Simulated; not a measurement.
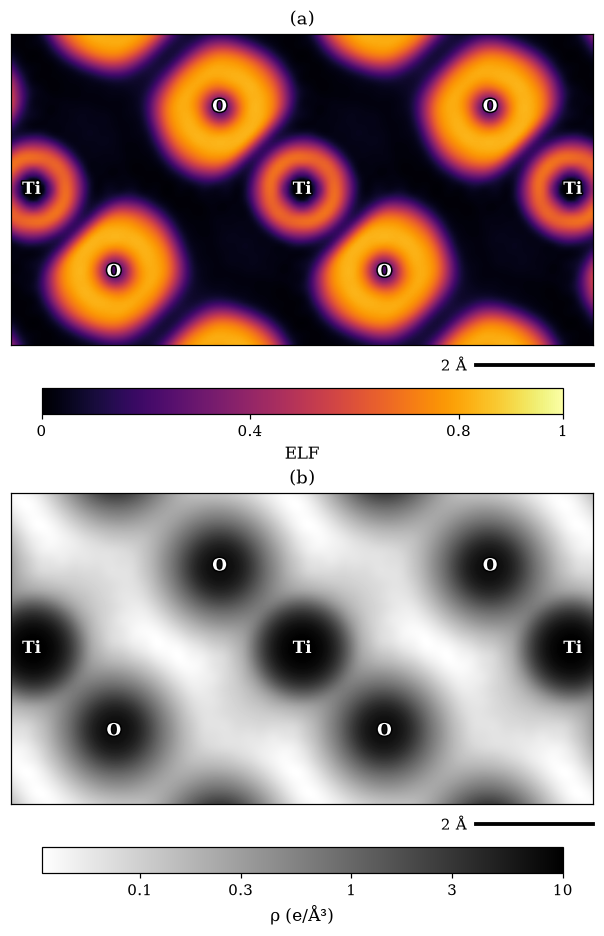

Figure 1: TiO2. (a) ELF; (b) valence electron density on the (001) plane of the conventional cell.

Space group P4₂/mnm; a structure from a database of computed crystals, not necessarily the ambient phase.

Method: Kohn-Sham DFT of a periodic cell, r2SCAN, built-in PAW.

In a PAW calculation such maps are meaningful between the atoms, not at the nuclei.

Question: Interpret the plot.

Answer:
- The section cuts through Ti and O sites.
- Between the atoms the lowest density in this plane is 0.03 e/Å³.
- The features right at Ti lie inside the PAW spheres, where the map follows smoothed inner orbitals and isn't to be read closely.

Run time: the r2SCAN cell relaxation behind this (6 atoms in its input) took 32 s on 2 threads of AMD EPYC 7R43 (Zen 3), with a peak memory of 0.6 GiB. The host was shared, and the program was a development build.
